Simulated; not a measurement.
# Infrared and Raman spectrum of GaN from first principles

GaN (space group P6₃mc, No. 186); a = 3.152 Å and c = 5.138 Å. The modes were computed with LDA by linear response, at the computed lattice constants. Each line is drawn with a width of 6 cm⁻¹, chosen for the plot; the lines are those of transverse modes, and the longitudinal ones of polar modes lie higher.

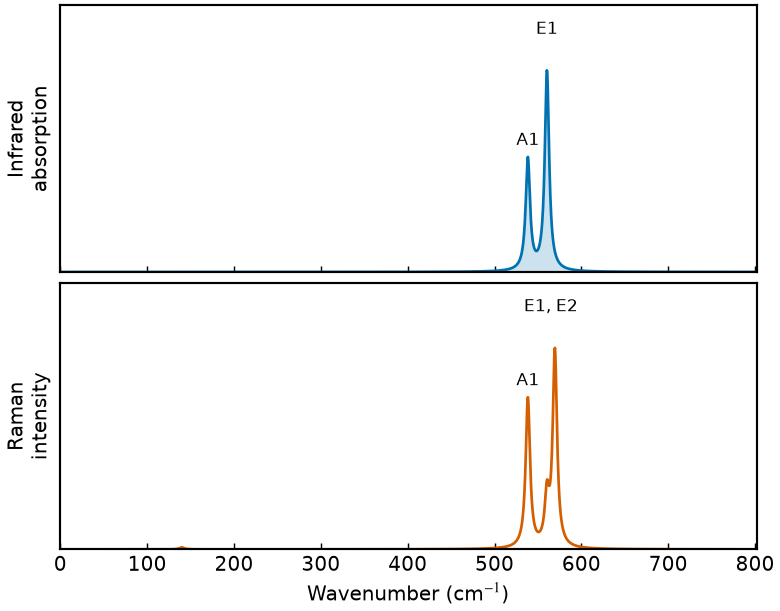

**At which wavenumber is the strongest infrared line?** 560.4 cm⁻¹.

**How many lines does the infrared spectrum show, counting those above 3 % of the strongest?** Two, although there are 9 optical modes at the zone centre.

**Is there a mode that shows in both spectra, and what does that say about the crystal?** Yes, at 538 and 560 cm⁻¹, so the crystal has no centre of inversion.

Cost of the run (DFPT phonons and Raman tensors, LDA, GaN, 4 atoms, k-mesh 12×12×6, cutoff 420 eV): 2.4 min of wall time on 8 threads of Arm Neoverse V2, shared host.
